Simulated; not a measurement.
# Vibrational spectrum of crystalline Pd

Palladium (Pd), cubic, space group Fm3̄m (No. 225), with a = 3.945 Å. Frequencies computed with PBE by density-functional perturbation theory on 8 × 8 × 8 wavevectors (a plane-wave cutoff of 420 eV and 24 × 24 × 24 k-points), at the computed lattice constants. The density of states is smoothed a little. Dots mark the points of the path between which the lines are smooth curves.

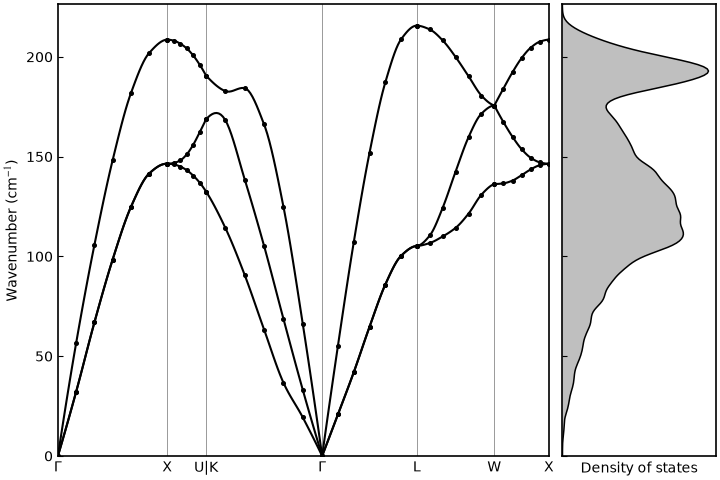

## Questions

1. Which of the acoustic branches coincide along a line from Γ?
2. How many atoms does the primitive cell hold, judging by the number of branches?
3. What is the highest frequency on the path, in cm⁻¹ and in meV?

## Answers

1. Along Γ–X, for example, the two lowest branches coincide: they are the transverse acoustic pair, which reaches 146 cm⁻¹ at X.
2. One: there are 3 branches, three for each atom.
3. 216 cm⁻¹, which is 26.7 meV.

Run time: 7.9 min on 1 × NVIDIA GB200 (shared by up to 2 runs) with 16 threads of Arm Neoverse V2, shared host (DFPT phonons and electron-phonon coupling, PBE, Pd, 1 atom, k-mesh 24×24×24, cutoff 420 eV, q-mesh 8×8×8, dense mesh 44×44×44).
